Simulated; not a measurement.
# Formation energy and levels of the vacancy V_F in BaSnF6 (R-3)

Wanted: the transition levels of a vacancy in BaSnF6 (R-3), from a cell of 64 host atoms with 1 F taken out.

Calculated with an electronic-structure code; place-levels on LDA runs: charge-transition levels and formation energies with image-charge correction and potential alignment at the atomic sites.

### Step 1. The starting structure

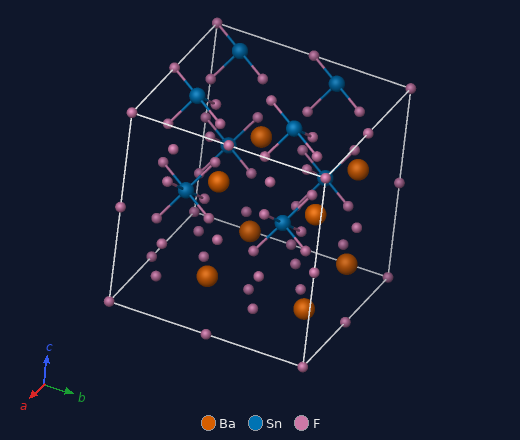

The cell as given, from a free direction (barium orange, tin blue, fluorine pink). Bonds to atoms that aren't drawn are left out. Some periodic images of atoms are drawn too.

The cell holds 63 atoms: 8 Ba, 8 Sn and 47 F. Cell: a = 9.621 Å, b = 9.621 Å, c = 9.621 Å, α = 97.2°, β = 97.2°, γ = 97.2°. It derives from BaSnF6 (space group R-3). Nearest the centre at fractional (0.634, 0.577, 0.283): Sn50 at 1.97 Å, F51 at 2.66 Å, F55 at 2.66 Å, Ba56 at 2.72 Å, F38 at 2.72 Å, F21 at 2.72 Å, F7 at 2.77 Å, Ba49 at 2.83 Å.

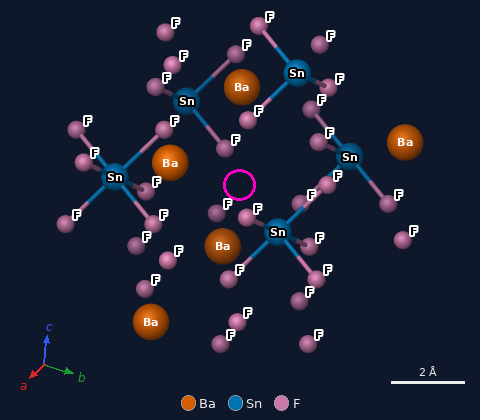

The atoms within 5 Å of the centre. A ring marks the centre wherever it is empty. Bonds to atoms that aren't drawn are left out.

The host's dielectric constants go in as inputs: (2.53, 2.53, 2.65) for the electrons alone, (8.72, 8.72, 8.58) with the ions, computed on the host (DFPT, LDA).

The cell's shortest repeat is 9.6 Å.

### Step 2. Charge states

A transition level is the Fermi level at which two charge states cost the same, so each charge needs its own total energy, at its own relaxed structure.

Each atom starts 0.03 Å or so off its site in a random direction. Forces are taken at the zone centre alone. The cell holds 1 electron more than the neutral one, with a uniform background that keeps it neutral on the whole.

One state's input; the others differ in charge, spin, start and seed, and in occupations where the table says so.

qm1.relax/input.yaml

```yaml
crystal:
  lattice:
    - [7.21726092, 4.1668875, 4.80695195]
    - [-7.21726092, 4.1668875, 4.80695195]
    - [0.0, -8.3337751, 4.80695187]
  atoms:
    - { symbol: Ba, position: [0.0, 0.0, 0.0] }
    - { symbol: Sn, position: [0.25, 0.25, 0.25] }
[... 2 atom lines left out ...]
    - { symbol: F, position: [0.42269629, 0.21671896, 0.36605105] }
[... 1 atom line left out ...]
    - { symbol: F, position: [0.36605105, 0.42269629, 0.21671896] }
[... 12 atom lines left out ...]
    - { symbol: F, position: [0.28328104, 0.63394895, 0.07730371] }
    - { symbol: F, position: [0.42269629, 0.71671896, 0.36605105] }
[... 3 atom lines left out ...]
    - { symbol: Ba, position: [0.0, 0.5, 0.5] }
[... 8 atom lines left out ...]
    - { symbol: Sn, position: [0.75, 0.25, 0.25] }
[... 3 atom lines left out ...]
    - { symbol: F, position: [0.71671896, 0.36605105, 0.42269629] }
    - { symbol: F, position: [0.86605105, 0.42269629, 0.21671896] }
    - { symbol: F, position: [0.57730371, 0.28328104, 0.13394895] }
[... 5 atom lines left out ...]
    - { symbol: F, position: [0.71671896, 0.36605105, 0.92269629] }
[... 2 atom lines left out ...]
    - { symbol: Ba, position: [0.5, 0.5, 0.0] }
    - { symbol: Sn, position: [0.75, 0.75, 0.25] }
    - { symbol: F, position: [0.78328104, 0.63394895, 0.07730371] }
    - { symbol: F, position: [0.92269629, 0.71671896, 0.36605105] }
    - { symbol: F, position: [0.71671896, 0.86605105, 0.42269629] }
    - { symbol: F, position: [0.86605105, 0.92269629, 0.21671896] }
    - { symbol: F, position: [0.57730371, 0.78328104, 0.13394895] }
    - { symbol: Ba, position: [0.5, 0.5, 0.5] }
[... 2 atom lines left out ...]
    - { symbol: F, position: [0.78328104, 0.63394895, 0.57730371] }
[... 3 atom lines left out ...]
    - { symbol: F, position: [0.57730371, 0.78328104, 0.63394895] }
  host:
    repeats: [2, 2, 2]
    atoms:
      - { symbol: Ba, position: [0.0, 0.0, 0.0] }
      - { symbol: Sn, position: [0.5, 0.5, 0.5] }
      # ... 6 more atoms of the perfect host
total_charge: -1
basis:
  ecutwfc: 420
  xc_grid: 2
hamiltonian:
  xc: lda
kpoints:
  mp_grid: { grid: [1, 1, 1] }
scf:
  occupations: { method: fixed }
  max_iter: 60
output:
  forces: true
  charged_corrections:
    epsilon: [2.53, 2.53, 2.65]
    static_epsilon: [8.72, 8.72, 8.58]
    defect_position: [0.635119, 0.58194, 0.284689]
relax:
  f_tol: 0.02
  max_steps: 80
  random_displacement: { amplitude: 0.03, seed: 2699 }
checkpoint:
  write: "../qm1.relax.run"
  compress: false
  write_wavefunctions: true
  write_every: 100000
```

Started as:

```console
$ dft run input.yaml --threads 4 --pin off --max-ram 6594MiB --backend cpu --events-out ev --progress --plain --runs-dir out
```

The relaxed structure is kept and the sampling changed to a 2×2×2 shifted mesh.

The run of this state that the levels use, under LDA:

qm1.point/input.yaml

```yaml
crystal:
  checkpoint: "../qm1.relax.run"
  host: checkpoint
total_charge: -1
basis:
  ecutwfc: 420
  xc_grid: 2
hamiltonian:
  xc: lda
kpoints:
  mp_grid: { grid: [2, 2, 2], shift: [0.5, 0.5, 0.5] }
scf:
  occupations: { method: fermi_dirac, width: 0.01 }
  max_iter: 60
output:
  forces: true
  eigenvalues: true
  charged_corrections:
    epsilon: [2.53, 2.53, 2.65]
    static_epsilon: [8.72, 8.72, 8.58]
    defect_position: [0.635119, 0.58194, 0.284689]
  eigenstates: { localisation: true }
  populations: true
  band_densities: [{ bands: [v1, v1] }, { bands: [c1, c1] }]
  write_density: true
  write_potential: true
  volumetric_format: npy
checkpoint:
  write: "../qm1.point.run"
  compress: false
  write_wavefunctions: false
  write_every: 100000
```

Relaxations under LDA at the zone centre alone; times on 4 threads of Arm Neoverse V1, shared host:

| charge | moment (μB) | occupations | outcome | steps | largest displacement against the far atoms (Å) | time |
| --- | --- | --- | --- | --- | --- | --- |
| −1 | 0 | fixed | converged | 8 | 0.38 | 56 s |
| 0 | 1 | fixed | converged | 6 | 0.21 | 82 s |
| +1 | 0 | fixed | converged | 7 | 0.31 | 48 s |

Single points under LDA at a 2×2×2 shifted mesh; times on 4 threads of Arm Neoverse V1, shared host:

| charge | moment (μB) | occupations | outcome | time |
| --- | --- | --- | --- | --- |
| −1 | 0 | fermi-dirac | converged | 2 min |
| 0 | 1 | fermi-dirac | converged | 4.9 min |
| +1 | 0 | fermi-dirac | converged | 1.8 min |

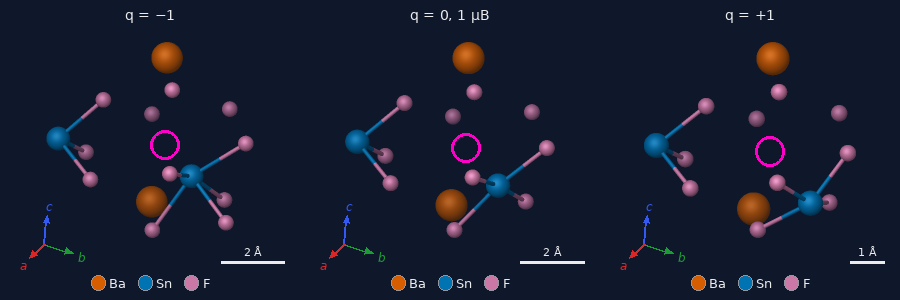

The structures near the centre after relaxation with LDA, by charge. A ring marks the centre wherever it is empty.

Distances (Å) from the ideal centre to the nearest atoms after relaxation with LDA:

| charge | moment (μB) | 1. | 2. | 3. | 4. | 5. | 6. |
| --- | --- | --- | --- | --- | --- | --- | --- |
| −1 | 0 | Sn 1.60 | F 2.57 | F 2.61 | F 2.70 | F 2.73 | F 2.76 |
| 0 | 1 | Sn 1.84 | F 2.51 | F 2.59 | F 2.61 | F 2.62 | F 2.70 |
| +1 | 0 | Sn 2.26 | F 2.41 | F 2.47 | F 2.49 | F 2.65 | F 2.67 |

### Step 3. place-levels, LDA

A charged cell interacts with its images and the background, and its potential has another zero than the host's. place-levels removes the first by a point-charge model, screened by the static dielectric constant since the ions have relaxed around the charge, and the second by comparing potentials at atoms far from the defect.

The host is a run of the defect-free crystal in the same cutoffs, grids and k-points, so that basis and sampling errors cancel in part in the differences. The host is run in a cell of 8 atoms on a matching mesh. Its band edges are searched through the zone by a band path, so the gap is smaller than, or equal to, that on the mesh. Chemical potentials are energies per atom of F (F2 molecule), run with the same functional and cutoff.

levels.point.yaml

```yaml
host:
  run: host.point.run
states: [qm1.point.run, q0_M1.point.run, qp1.point.run]
geometry_from:
  qm1.point.run: qm1.relax.run
  q0_M1.point.run: q0_M1.relax.run
  qp1.point.run: qp1.relax.run
  host.point.run: host.relax.run
chemical_potentials:
  F:
    energy: -790.693682
    dataset: <sha256 of the dataset>
```

Started as:

```console
$ dft place-levels levels.point.yaml -- --threads 4 --pin off --max-ram 6594MiB
```

Numbers of over 12 decimals in the logs are rounded to 6 here.

Output:

```text
[... repeated set-up lines and file paths are left out, and long positions are rounded to six places ...]
(+1/0) 3.942 eV above the valence edge, 1.473 eV under the conduction edge
(0/-1) 4.014 eV above the valence edge, 1.401 eV under the conduction edge
formation energy of charge +1: +0.945 eV with the Fermi level at the valence edge
formation energy of charge 0: +4.887 eV with the Fermi level at the valence edge
formation energy of charge -1: +8.901 eV with the Fermi level at the valence edge
  edges by lda, gap 5.415 eV; the host is sampled to repeats of 25.45 Å
  the defect's cells are sampled to repeats of 25.45 Å, like sampling
  charge +1: -130650.1889 eV with its correction of +0.126 eV, at epsilon [8.72, 8.72, 8.58], aligned at sites: -0.1217 eV, mean over 31 atomic sites at or beyond 4.81 Å from the host's site at [0.6339, 0.5773, 0.2833] by the defect at [0.6351, 0.5819, [...]
  charge 0: +0.000 eV for its dipole among its images, +0.000 omitted
  charge -1: -130634.6125 eV with its correction of +0.310 eV, at epsilon [8.72, 8.72, 8.58], aligned at sites: -0.0623 eV, mean over 31 atomic sites at or beyond 4.81 Å from the host's site at [0.6339, 0.5773, 0.2833] by the defect at [0.6351, 0.5819, [...]
  of states[2] (qp1.point.run): how wide its charge is, is not read beside other atoms or cores, and a band state would take no correction. [...]
  of states[0] (qm1.point.run): how wide its charge is, is not read beside other atoms or cores, and a band state would take no correction. [...]
```

The job ended after 0.2 s (4 threads of Arm Neoverse V1, shared host).

Levels between the charges placed, in eV above the valence top:

|  | gap (eV) | (+1/0) | (0/−1) |
| --- | --- | --- | --- |
| LDA | 5.42 | 3.94 | 4.01 |

Corrections by state:

| charge | moment (μB) | image terms and alignment (eV) | band filling (eV) | ε used | over the lowest of its charge, as the program ranks them, band filling apart (eV) |
| --- | --- | --- | --- | --- | --- |
| +1 | 0.0 | 0.126 | - | principal values (8.58, 8.72, 8.72) | 0.000 |
| 0 | 1.0 | 0.000 | - | - | 0.000 |
| −1 | 0.0 | 0.310 | - | principal values (8.58, 8.72, 8.72) | 0.000 |

From the program's caveats on the states, each cut to its opening words:

- charge +1, −1: how wide its charge is, is not read beside other atoms or cores, and a band state would take no correction
- charge +1: its alignment with the host at atomic sites is doubtful: the mean over the far sites moves by +0.0606 eV from their farther parts to their nearer, more than [...]
- charge −1: its alignment with the host at atomic sites is doubtful: the mean over the far sites moves by -0.0742 eV from their farther parts to their nearer, more than [...]

Chemical potentials of the elements' reference phases, run alike. Formation energy by charge state (elemental references; gap 5.42 eV):

| charge | at valence top (eV) | at conduction bottom (eV) | correction included (eV) |
| --- | --- | --- | --- |
| +1 | 0.95 | 6.36 | 0.13 |
| 0 | 4.89 | 4.89 | 0.00 |
| −1 | 8.90 | 3.49 | 0.31 |

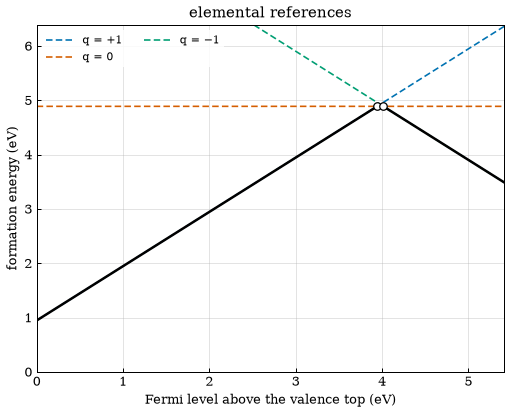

Formation energy against Fermi level; the thick line follows the lowest charge state and circles mark the transition levels.

The charge transition levels (eV, zero at the valence-band top of the host):

|  | conduction bottom | valence top |
| --- | --- | --- |
| V_F | 5.42 | 0.00 |

|  | level | energy (eV) |
| --- | --- | --- |
| V_F | (+1/0) | 3.94 |
| V_F | (0/−1) | 4.01 |

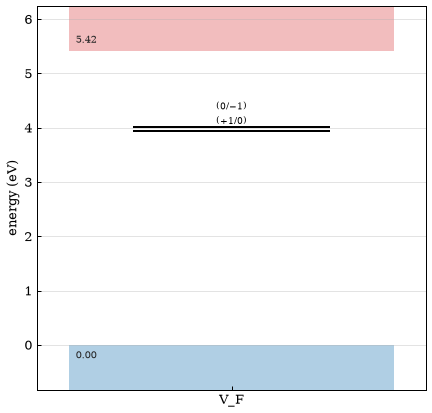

Charge transition levels. Shaded: valence and conduction bands.

### Step 4. The same at the relaxations' own k-points

The relaxations' own energies give the levels at their sampling, for comparison.

levels.relax_mesh.yaml

```yaml
host:
  run: host.relax.run
states: [qm1.relax.run, q0_M1.relax.run, qp1.relax.run]
chemical_potentials:
  F:
    energy: -790.693682
    dataset: <sha256 of the dataset>
```

Started as:

```console
$ dft place-levels levels.relax_mesh.yaml -- --threads 4 --pin off --max-ram 6594MiB
```

Output:

```text
(+1/0) 3.897 eV above the valence edge, 1.516 eV under the conduction edge
(0/-1) 3.951 eV above the valence edge, 1.461 eV under the conduction edge
formation energy of charge +1: +0.944 eV with the Fermi level at the valence edge
formation energy of charge 0: +4.841 eV with the Fermi level at the valence edge
formation energy of charge -1: +8.793 eV with the Fermi level at the valence edge
  edges by lda, gap 5.413 eV; the host is sampled to repeats of 9.62 Å
[... the lines on each state left out ...]
```

The job ended after 0.11 s (4 threads).

Levels between neighbouring charges, in eV above the valence top:

|  | gap (eV) | (+1/0) | (0/−1) |
| --- | --- | --- | --- |
| the zone centre alone | 5.41 | 3.90 | 3.95 |
| a 2×2×2 shifted mesh | 5.42 | 3.94 | 4.01 |

Going from the zone centre alone to a 2×2×2 shifted mesh moves the levels that carry no band-filling term by up to 0.06 eV and formation energies against the elements by up to 0.11 eV.

### Step 5. Another choice

A choice is tested by changing it alone.

levels.try0.yaml is levels.point.yaml with these lines changed:

```diff
+epsilon: 500.0
+static_epsilon: 500.0
```

Started as:

```console
$ dft place-levels levels.try0.yaml -- --threads 4 --pin off --max-ram 6594MiB
```

Output:

```text
(+1/0) 4.101 eV above the valence edge, 1.314 eV under the conduction edge; not on the lower envelope
(0/-1) 3.855 eV above the valence edge, 1.560 eV under the conduction edge; not on the lower envelope
[...]
formation energy of charge +1: +0.786 eV with the Fermi level at the valence edge
formation energy of charge 0: +4.887 eV with the Fermi level at the valence edge
formation energy of charge -1: +8.742 eV with the Fermi level at the valence edge
  edges by lda, gap 5.415 eV; the host is sampled to repeats of 25.45 Å
[... the lines on each state left out ...]
```

It took 0.2 s on 4 threads of Arm Neoverse V1, shared host.

The change: a very large dielectric constant, which removes the point-charge term and changes the alignment.

Levels in eV above the valence top; the changed ones are not the defect's:

|  | gap (eV) | (+1/0) | (0/−1) |
| --- | --- | --- | --- |
| changed | 5.42 | 4.10 | 3.85 |
| as set up | 5.42 | 3.94 | 4.01 |

The largest shift is 0.16 eV.

### Step 6. What came out

```json
{
  "gap of the host": "5.42 eV (LDA)",
  "level (plus 1/0)": "3.94 eV above the valence top",
  "level (0/minus 1)": "4.01 eV above the valence top",
  "lowest of the charges placed, just above the valence top (0.02 eV)": "+1",
  "lowest of the charges placed, just below the conduction bottom (0.02 eV)": "−1",
  "lowest formation energy at mid-gap of the charges run, elemental references": "3.65 eV"
}
```

**Reading.** Of the charges placed (−1, 0 and +1), the lowest changes at 3.94 eV (+1/0) and 4.01 eV (0/−1) above the valence top, in a gap of 5.42 eV. Charges above +1 and below −1 were not placed, so these runs say nothing of levels that involve them. States placed: +1 at 0 μB; 0 at 1 μB; −1 at 0 μB. Other spin states or structures, where not listed, weren't placed. Going from the zone centre alone to a 2×2×2 shifted mesh moves the levels that carry no band-filling term by up to 0.06 eV and formation energies against the elements by up to 0.11 eV. The program doubts the alignment of potentials for at least one state, a sign that the cell is small. Limits: LDA makes the gap too small and tends to spread out bound carriers; where a gas molecule sets a chemical potential or the host's formation energy, its binding is uncorrected; spin–orbit coupling, which can matter with heavy atoms, is left out; force components of up to 0.12 eV/Å remain in a run at the final settings.

[Logs are printed without paths, hosts, clocks, repeated set-up lines and the standing remarks that a program may print on its own settings, such as how far it seeks lower states.]

[Hosts, paths, dates, database ids (printed as entryN), source tags and the programs' standing remarks are cut or masked in the printed files.]

[Where a table of states has a column of steps, it counts the stored structures, which are thinned; the runs took as many ionic steps or more.]

[A defect's name tells the site on which it was built; relaxed atoms can leave that site.]

[For some hosts the program warned that the k-mesh of the response run may be too coarse for force constants and the static dielectric constant; such warnings are not shown here.]
